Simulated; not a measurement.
# Dopants and impurities in BP

Foreign atoms in BP (F4̄3m): Ca on a B site (Ca_B); Cd on a B site (Cd_B); Li on a B site (Li_B); Lu on a B site (Lu_B); Nb on a B site (Nb_B); Tl on a B site (Tl_B). All were run with r²SCAN. Each line is the lowest formation energy of one defect, its slope the charge, its dots the transition levels. Chemical potentials are those of the pure elements.

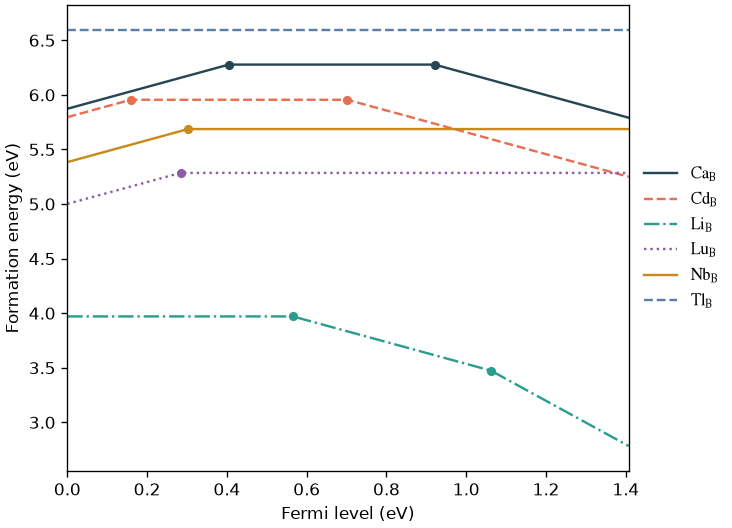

Li_B is an acceptor with its level in the gap, 0.57 eV above the valence edge. Nb_B and Lu_B are donors with their level in the gap; Nb_B has the shallowest, 1.10 eV below the conduction edge. Ca_B can act either way, depending on the Fermi level.

```
defect  charge states  transition levels above the valence edge (eV)
  Ca_B       +1 to −1                  +1/0 at 0.40 and 0/−1 at 0.92
  Cd_B       +1 to −1                  +1/0 at 0.16 and 0/−1 at 0.70
  Li_B       +1 to −2                 0/−1 at 0.57 and −1/−2 at 1.06
  Lu_B        +1 to 0                                   +1/0 at 0.28
  Nb_B        +1 to 0                                   +1/0 at 0.30
  Tl_B        0 to −1                             none, 0 throughout
```

Charged states carry finite-size corrections of up to 1.08 eV. Levels within about 0.2 eV of a band edge can't be told from shallow ones in a cell of 54 atoms. The gap is 1.41 eV in r²SCAN, as a rule still less than the measured one. Compounds of the foreign elements can set lower chemical potentials, which raises each defect's energy by an amount of its own and leaves its levels alone; so compare slopes and levels rather than heights.

Values given without a source come from calculations.

Measured cost of this study's runs, whether or not they are used above, on shared hosts:

| run | level | formula | atoms | charge | k-mesh | cutoff | hardware | runs | wall time |
| --- | --- | --- | --- | --- | --- | --- | --- | --- | --- |
| relaxation of atoms | r2SCAN | various | 2 to 54 | -2 to +2 | 2×2×2 to 6×6×6 | 500 eV | 4 threads of Arm Neoverse V1 | 14 | 1.2 s to 8.6 min each |
| relaxation of atoms | r2SCAN, spin-polarised | various | 54 | -1 to +2 | 2×2×2 | 500 eV | 4 threads of Arm Neoverse V1 | 16 | 6.4 to 16 min each |
| SCF, from a saved state | r2SCAN | various | 54 | -2 to +2 | 2×2×2 | 500 eV | 4 threads of Arm Neoverse V1 | 18 | 27 s to 8.6 min each |
| SCF, from a saved state | r2SCAN, spin-polarised | CaB26P27; CdB26P27 | 54 | 0 | 2×2×2 | 500 eV | 4 threads of Arm Neoverse V1 | 7 | 1.7 to 32 min each |
| SCF and fields at the nuclei, from a saved state | r2SCAN, spin-polarised | various | 54 | -1 to +2 | 2×2×2 | 500 eV | 4 threads of Arm Neoverse V1 | 16 | 55 to 66 s each |
| SCF and bands | r2SCAN | BP | 2 | 0 | 6×6×6 | 500 eV | 4 threads of Arm Neoverse V1 | 5 | 2 to 2.2 s each |
| place-levels (post-processing) | r2SCAN | various | 54 | 0 | – | – | 4 threads of Arm Neoverse V1 | 5 | 0.34 to 0.75 s each |
| relaxation of atoms | r2SCAN | TlB26P27; BP | 2 to 54 | -2 to 0 | 2×2×2 to 6×6×6 | 500 eV | 4 threads of Arm Neoverse N1 | 3 | 2.5 s to 4.6 min each |
| relaxation of atoms | r2SCAN, spin-polarised | TlB26P27 | 54 | -2 to +1 | 2×2×2 | 500 eV | 4 threads of Arm Neoverse N1 | 5 | 11 to 20 min each |
| SCF, from a saved state | r2SCAN | TlB26P27 | 54 | -2 to 0 | 2×2×2 | 500 eV | 4 threads of Arm Neoverse N1 | 7 | 47 to 73 s each |
| SCF and fields at the nuclei, from a saved state | r2SCAN, spin-polarised | TlB26P27 | 54 | -2 to +1 | 2×2×2 | 500 eV | 4 threads of Arm Neoverse N1 | 5 | 100 s to 2 min each |
| SCF and bands | r2SCAN | BP | 2 | 0 | 6×6×6 | 500 eV | 4 threads of Arm Neoverse N1 | 1 | 3.7 s |
| place-levels (post-processing) | r2SCAN | TlB26P27 | 54 | 0 | – | – | 4 threads of Arm Neoverse N1 | 1 | 1.3 s |

Each time is that of one step. Some steps read the files of earlier runs, which need not all be listed here.
